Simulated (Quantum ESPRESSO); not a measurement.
**How NaYS2 (R-3m) screens a charge (Quantum ESPRESSO)**

Aim: the relaxed cell of NaYS2 (R-3m) and its electronic and static dielectric tensors, which screen a charged defect from its periodic copies.

Calculated with Quantum ESPRESSO 7.5; Quantum ESPRESSO plane-wave DFT, PBEsol, GBRV 1.5 PBEsol potentials.

### Step 1. Set-up

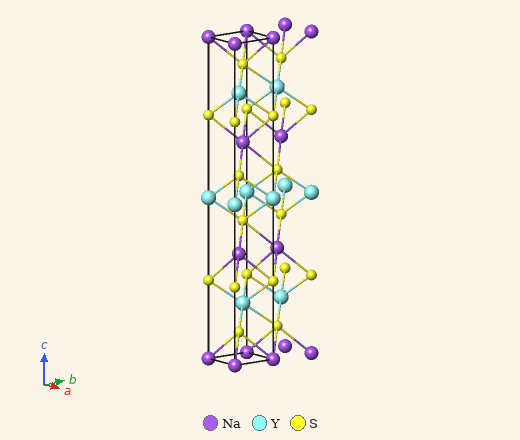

Start, viewed slightly off an axis; sodium purple, yttrium teal, sulfur yellow. 1×2×1 cells are drawn. This picture shows the conventional cell, with its axes. Bonds to atoms that aren't drawn are left out. Some periodic images of atoms are drawn too.

### Step 2. Relaxing cell and atoms

Linear response needs a structure at rest, so cell and atoms are relaxed first, and a last SCF run takes the basis of the final cell.

Contents of pw.in:

```
&CONTROL
  calculation = 'vc-relax'
  prefix = 'pwscf'
  outdir = './tmp'
  pseudo_dir = './pseudo'
  tprnfor = .true.
  tstress = .true.
  disk_io = 'low'
  nstep = 70
  forc_conv_thr = 0.00019
  etot_conv_thr = 0.0001
/
&SYSTEM
  ibrav = 0
  nat = 4
  ntyp = 3
  ecutwfc = 40
  ecutrho = 324
  nbnd = 20
  occupations = 'fixed'
/
&ELECTRONS
  conv_thr = 4d-09
  electron_maxstep = 100
  mixing_beta = 0.5
/
&IONS
  ion_dynamics = 'bfgs'
/
&CELL
  press_conv_thr = 0.3
/
ATOMIC_SPECIES
Na    22.9898 na_pbesol_v1.5.uspp.F.UPF
Y     88.9058 y_pbesol_v1.4.uspp.F.UPF
S     32.0600 s_pbesol_v1.4.uspp.F.UPF
CELL_PARAMETERS angstrom
   1.9877603000    1.1476340000    6.6008598000
  -1.9877603000    1.1476340000    6.6008598000
   0.0000000000   -2.2952679000    6.6008598000
ATOMIC_POSITIONS crystal
Na     1.0000000000    0.0000000000    0.0000000000
Y      0.5000000000    0.5000000000    0.5000000000
S      0.2429158700    0.2429158700    0.2429158700
S      0.7570841300    0.7570841300    0.7570841300
K_POINTS automatic
8 8 8 0 0 0
```

On the command line:

```bash
OMP_NUM_THREADS=1 mpirun -n 4 pw.x -nk 4 -in pw.in > pw.out
```

Output:

```text
[shortened: banners, details of potentials and solvers, and blank lines are left out]
     Message from routine setup:
     using ibrav=0 with symmetry is DISCOURAGED, use correct ibrav instead
     K-points division:     npool     =       4
     G-vector sticks info
     bravais-lattice index     =            0
     lattice parameter (alat)  =      13.2064  a.u.
     unit-cell volume          =     609.6994 (a.u.)^3
     number of atoms/cell      =            4
     number of atomic types    =            3
     number of electrons       =        32.00
     number of Kohn-Sham states=           20
     kinetic-energy cutoff     =      40.0000  Ry
     charge density cutoff     =     324.0000  Ry
     scf convergence threshold =      4.0E-09
     mixing beta               =       0.5000
     number of iterations used =            8  plain     mixing
     energy convergence thresh.=      1.0E-04
     force convergence thresh. =      1.9E-04
     press convergence thresh. =      3.0E-01
     Exchange-correlation= SLA  PW   PSX  PSC
                           (   1   4  10   8   0   0   0)
     nstep                     =           70
     crystal axes: (cart. coord. in units of alat)
               a(1) = (   0.284432   0.164217   0.944527 )
               a(2) = (  -0.284432   0.164217   0.944527 )
               a(3) = (   0.000000  -0.328433   0.944527 )
     PseudoPot. # 1 for Na read from file:
     na_pbesol_v1.5.uspp.F.UPF
     Pseudo is Ultrasoft, Zval =  9.0
[...]
PseudoPot. # 2 for Y  read from file:
     y_pbesol_v1.4.uspp.F.UPF
     Pseudo is Ultrasoft + core correction, Zval = 11.0
[...]
PseudoPot. # 3 for S  read from file:
     s_pbesol_v1.4.uspp.F.UPF
     Pseudo is Ultrasoft + core correction, Zval =  6.0
[...]
atomic species   valence    mass     pseudopotential
     Na                9.00    22.98980     Na( 1.00)
     Y                11.00    88.90580     Y ( 1.00)
     S                 6.00    32.06000     S ( 1.00)
     12 Sym. Ops., with inversion, found
     site n.     atom                  positions (alat units)
         1        Na     tau(   1) = (   0.2844317   0.1642167   0.9445271  )
         2        Y      tau(   2) = (   0.0000000   0.0000000   1.4167907  )
[...]
number of k points=    65
                       cart. coord. in units 2pi/alat
        k(    1) = (   0.0000000   0.0000000   0.0000000), wk =   0.0039062
        k(    2) = (   0.0000000  -0.2537298   0.0441138), wk =   0.0234375
[...]
Dense  grid:    60137 G-vectors     FFT dimensions: (  75,  75,  75)
     Smooth grid:    20775 G-vectors     FFT dimensions: (  54,  54,  54)
     starting charge      31.9894, renormalised to      32.0000
     Self-consistent Calculation
     iteration #  1     ecut=    40.00 Ry     beta= 0.50
     total energy              =    -236.34626261 Ry
     estimated scf accuracy    <       0.20030812 Ry
     iteration #  2     ecut=    40.00 Ry     beta= 0.50
[...]
[... 55 further cycles ...]
[...]
total energy              =    -236.39840348 Ry
     estimated scf accuracy    <          1.7E-10 Ry
     iteration # 12     ecut=    40.00 Ry     beta= 0.50
     End of self-consistent calculation
          k = 0.0000 0.0000 0.0000 (  2545 PWs)   bands (ev):
   -44.2585 -35.3872 -16.3567 -16.3455 -16.3455 -15.5220 -15.3443 -15.3443
    -5.7998  -4.8006   2.3772   4.1373   4.1373   5.6324   5.7978   5.7978
[...]
k = 0.0000-0.2563 0.0442 (  2560 PWs)   bands (ev):
   -44.2584 -35.3849 -16.3556 -16.3485 -16.3461 -15.5123 -15.3851 -15.3524
    -5.6761  -4.8297   2.5639   3.9124   4.1832   5.1183   5.6043   5.6816
[...]
[... the bands of further k-points are left out ...]
     highest occupied, lowest unoccupied level (ev):     5.7978    7.9449
!    total energy              =    -236.39840348 Ry
     estimated scf accuracy    <          1.2E-11 Ry
     The total energy is the sum of the following terms:
     one-electron contribution =     -94.89372893 Ry
     hartree contribution      =      58.32664502 Ry
     xc contribution           =     -58.24301001 Ry
     ewald contribution        =    -141.58830956 Ry
     convergence has been achieved in  12 iterations
     Forces acting on atoms (cartesian axes, Ry/au):
     atom    1 type  1   force =     0.00000000    0.00000000   -0.00000000
     atom    2 type  2   force =     0.00000000    0.00000000    0.00000000
[...]
Total force =     0.000240     Total SCF correction =     0.000008
          total   stress  (Ry/bohr**3)                   (kbar)     P=        0.17
   0.00000081  -0.00000000  -0.00000000            0.12       -0.00       -0.00
  -0.00000000   0.00000081  -0.00000000           -0.00        0.12       -0.00
[...]
JOB DONE.
```

It took 7.7 min on 4 MPI ranks of Arm Neoverse V1, shared host; peak memory 0.68 GiB.

The volume goes from 90.35 to 88.32 Å³, a change of -2.2 %.

### Step 3. Response to a field and to displacements

After an SCF run on the relaxed cell, ph.x solves the response to a uniform field (electronic tensor, Born charges) and to each displacement at the zone centre; dynmat.x imposes the sum rule and adds the polar modes' share, which gives the static tensor.

Contents of pw.in:

```
&CONTROL
  calculation = 'scf'
  prefix = 'pwscf'
  outdir = './tmp'
  pseudo_dir = './pseudo'
  tprnfor = .true.
  disk_io = 'low'
/
&SYSTEM
  ibrav = 0
  nat = 4
  ntyp = 3
  ecutwfc = 40
  ecutrho = 324
  nbnd = 20
  occupations = 'fixed'
/
&ELECTRONS
  conv_thr = 4d-09
  electron_maxstep = 100
  mixing_beta = 0.5
/
ATOMIC_SPECIES
Na    22.9898 na_pbesol_v1.5.uspp.F.UPF
Y     88.9058 y_pbesol_v1.4.uspp.F.UPF
S     32.0600 s_pbesol_v1.4.uspp.F.UPF
CELL_PARAMETERS angstrom
   1.9675736838    1.1359792519    6.5855112159
  -1.9675736838    1.1359792519    6.5855112159
   0.0000000000   -2.2719584039    6.5855112157
ATOMIC_POSITIONS crystal
Na     1.0000000000    0.0000000000    0.0000000000
Y      0.5000000000    0.5000000000    0.5000000000
S      0.2425524084    0.2425524084    0.2425524084
S      0.7574475916    0.7574475916    0.7574475916
K_POINTS automatic
8 8 8 0 0 0
```

Contents of ph.in:

```
dielectric tensors
&INPUTPH
  prefix = 'pwscf'
  outdir = './tmp'
  tr2_ph = 1d-15
  epsil = .true.
  trans = .true.
  fildyn = 'dyn'
  alpha_mix(1) = 0.5
/
0.0 0.0 0.0
```

Contents of dynmat.in:

```
&INPUT
  fildyn = 'dyn'
  asr = 'crystal'
  lperm = .true.
/
```

On the command line:

```bash
OMP_NUM_THREADS=1 mpirun -n 4 pw.x -nk 4 -in pw.in > pw.out
OMP_NUM_THREADS=1 mpirun -n 4 ph.x -nk 4 -in ph.in > ph.out
OMP_NUM_THREADS=1 dynmat.x -in dynmat.in > dynmat.out
```

Output:

```text
[shortened: banners, details of potentials and solvers, and blank lines are left out]
[banner, memory and clock lines left out]
     ./tmp/pwscf.save/
     IMPORTANT: XC functional enforced from input :
     Exchange-correlation= PBESOL
                           (   1   4  10   8   0   0   0)
     Any further DFT definition will be discarded
     Please, verify this is what you really want
     G-vector sticks info
     Number and degeneracy of irreps per q-point
       N         xq(1)         xq(2)         xq(3)   N irreps
       1   0.000000000   0.000000000   0.000000000       8
        1   2   1   1   1   2   2   2
     Calculation of q =    0.0000000   0.0000000   0.0000000
     dielectric tensors
     bravais-lattice index     =            0
     lattice parameter (alat)  =      13.1646  a.u.
     unit-cell volume          =     595.9897 (a.u.)^3
     number of atoms/cell      =            4
     number of atomic types    =            3
     kinetic-energy cut-off    =      40.0000  Ry
     charge density cut-off    =     324.0000  Ry
     convergence threshold     =      1.0E-15
     beta                      =       0.5000
     number of iterations used =            4
     Exchange-correlation= PBESOL
                           (   1   4  10   8   0   0   0)
     crystal axes: (cart. coord. in units of alat)
               a(1) = (  0.2824  0.1631  0.9453 )
               a(2) = ( -0.2824  0.1631  0.9453 )
               a(3) = (  0.0000 -0.3261  0.9453 )
     Atoms inside the unit cell:
     site n.  atom      mass           positions (alat units)
        1  Na     22.9898   tau(    1) = (    0.28244    0.16307    0.94532  )
        2  Y      88.9058   tau(    2) = (    0.00000    0.00000    1.41799  )
        3  S      32.0600   tau(    3) = (   -0.00000    0.00000    0.68787  )
        4  S      32.0600   tau(    4) = (    0.00000    0.00000    2.14810  )
     Computing dynamical matrix for
                    q = (   0.0000000   0.0000000   0.0000000 )
     13 Sym.Ops. (with q -> -q+G )
     G cutoff = 1422.3289  (  58721 G-vectors)     FFT grid: ( 75, 75, 75)
     G cutoff =  702.3846  (  20265 G-vectors)  smooth grid: ( 54, 54, 54)
     number of k points=    65
                       cart. coord. in units 2pi/alat
        k(    1) = (   0.0000000   0.0000000   0.0000000), wk =   0.0039062
[... left out ...]
     PseudoPot. # 1 for Na read from file:
     na_pbesol_v1.5.uspp.F.UPF
     Pseudo is Ultrasoft, Zval =  9.0
[...]
PseudoPot. # 2 for Y  read from file:
     y_pbesol_v1.4.uspp.F.UPF
     Pseudo is Ultrasoft + core correction, Zval = 11.0
[...]
PseudoPot. # 3 for S  read from file:
     s_pbesol_v1.4.uspp.F.UPF
     Pseudo is Ultrasoft + core correction, Zval =  6.0
[...]
Mode symmetry, D_3d (-3m)  point group:
     Electric field:
     Dielectric constant
     Born effective charges as d Force / d E
     Atomic displacements:
     There are    8 irreducible representations
     Representation     1      1 modes -  To be done
     Representation     2      2 modes -  To be done
     Representation     3      1 modes -  To be done
[... left out ...]
      Ey  (       -0.00000        1.06436        0.00000 )
      Ez  (       -0.00000        0.00000        1.63911 )
           atom    2  Y     Mean Z*:        3.48011
      Ex  (        4.24434       -0.00000       -0.00000 )
      Ey  (       -0.00000        4.24434        0.00000 )
      Ez  (        0.00000        0.00000        1.95165 )
           atom    3  S     Mean Z*:       -2.37160
      Ex  (       -2.65976        0.00000       -0.00000 )
      Ey  (        0.00000       -2.65976        0.00000 )
      Ez  (       -0.00000        0.00000       -1.79527 )
           atom    4  S     Mean Z*:       -2.37160
      Ex  (       -2.65976        0.00000        0.00000 )
      Ey  (        0.00000       -2.65976        0.00000 )
      Ez  (       -0.00000        0.00000       -1.79527 )
          Effective charges Sum: Mean:       -0.00714
             -0.01082       -0.00000       -0.00000
[... left out ...]
          Effective charges (d Force / dE) in cartesian axis with asr applied:
           atom    1  Na    Mean Z*:        1.25773
      E*x (        1.06707        0.00000       -0.00000 )
      E*y (       -0.00000        1.06707       -0.00000 )
      E*z (       -0.00000       -0.00000        1.63905 )
           atom    2  Y     Mean Z*:        3.48190
      E*x (        4.24705       -0.00000       -0.00000 )
      E*y (       -0.00000        4.24705       -0.00000 )
      E*z (        0.00000       -0.00000        1.95160 )
           atom    3  S     Mean Z*:       -2.36981
      E*x (       -2.65706        0.00000       -0.00000 )
      E*y (        0.00000       -2.65706        0.00000 )
      E*z (       -0.00000        0.00000       -1.79533 )
           atom    4  S     Mean Z*:       -2.36981
      E*x (       -2.65706       -0.00000        0.00000 )
      E*y (        0.00000       -2.65706        0.00000 )
      E*z (        0.00000        0.00000       -1.79533 )
     Representation #   1 mode #   1
     Self-consistent Calculation
[... left out ...]
     Self-consistent Calculation
[... left out ...]
     Self-consistent Calculation
[... left out ...]
          Dielectric constant in cartesian axis
          (       5.883120625       0.000000000      -0.000000000 )
          (       0.000000000       5.883120430      -0.000000025 )
          (      -0.000000000      -0.000000025       4.450291928 )
[... left out ...]
     freq (    1) =      -0.263601 [THz] =      -8.792770 [cm-1]
     freq (    2) =       0.517498 [THz] =      17.261891 [cm-1]
     freq (    3) =       0.517498 [THz] =      17.261892 [cm-1]
     freq (    4) =       4.002869 [THz] =     133.521326 [cm-1]
     freq (    5) =       4.002869 [THz] =     133.521328 [cm-1]
     freq (    6) =       5.528508 [THz] =     184.411165 [cm-1]
     freq (    7) =       6.045727 [THz] =     201.663733 [cm-1]
     freq (    8) =       6.045727 [THz] =     201.663737 [cm-1]
     freq (    9) =       6.459254 [THz] =     215.457527 [cm-1]
     freq (   10) =       6.459254 [THz] =     215.457532 [cm-1]
     freq (   11) =       8.083587 [THz] =     269.639422 [cm-1]
     freq (   12) =       8.153000 [THz] =     271.954802 [cm-1]
[... left out ...]
     freq (   1-   1) =         -8.8  [cm-1]   --> A_2u L_2'       I
     freq (   2-   3) =         17.3  [cm-1]   --> E_u  L_3'       I
     freq (   4-   5) =        133.5  [cm-1]   --> E_u  L_3'       I
     freq (   6-   6) =        184.4  [cm-1]   --> A_2u L_2'       I
     freq (   7-   8) =        201.7  [cm-1]   --> E_u  L_3'       I
     freq (   9-  10) =        215.5  [cm-1]   --> E_g  L_3        R
     freq (  11-  11) =        269.6  [cm-1]   --> A_2u L_2'       I
     freq (  12-  12) =        272.0  [cm-1]   --> A_1g L_1        R
```

Run time: 41 min. Hardware: 4 MPI ranks; peak memory 1 GiB.

dynmat.x ends with

```
# mode   [cm-1]    [THz]      IR
    1     -0.00   -0.0000    0.0000
    2      0.00    0.0000    0.0000
    3      0.00    0.0000    0.0000
    4    131.42    3.9400    0.0141
    5    131.42    3.9400    0.0141
    6    184.49    5.5310    4.9900
    7    201.84    6.0509   15.9703
    8    201.84    6.0509   15.9703
    9    215.46    6.4593    0.0000
   10    215.46    6.4593    0.0000
   11    269.65    8.0840    3.3333
   12    271.95    8.1530    0.0000

Electronic dielectric permittivity tensor (relative, adimensional)
         5.883121    0.000000   -0.000000
         0.000000    5.883120   -0.000000
        -0.000000   -0.000000    4.450292

 ... with zone-center polar mode contributions
        15.370057   -0.000000    0.000000
        -0.000000   15.370057   -0.000000
         0.000000   -0.000000    9.097765
```

Electronic dielectric tensor:

```
5.88 0.00 0.00
0.00 5.88 0.00
0.00 0.00 4.45
```

Static dielectric tensor:

```
15.37  0.00  0.00
 0.00 15.37  0.00
 0.00  0.00  9.10
```

Optical modes at the zone centre without the long-range field (cm⁻¹): 131, 131, 184, 202, 202, 215, 215, 270, 272.

### Step 4. Summary of results

* electronic dielectric constant, mean: 5.41
* static dielectric constant, mean: 13.28
* lowest optical mode: 131 cm⁻¹
* highest optical mode without the long-range field: 272 cm⁻¹

What this shows: The electrons alone screen by 5.41 on average and the ions raise this to 13.28, so the ions give 59 % of the static constant. The static tensor is anisotropic, from 9.10 to 15.37. All optical modes are real, so the cell is stable against zone-centre distortions; other wavevectors weren't tested. A semilocal functional tends to give too large an electronic constant, the mesh wasn't converged for it, and all is harmonic and at 0 K.

[Logs are printed without paths, hosts, clocks, repeated set-up lines and the standing remarks that a program may print on its own settings, such as how far it seeks lower states.]

[Hosts, paths, dates, database ids (printed as entryN), source tags and the programs' standing remarks are cut or masked in the printed files.]
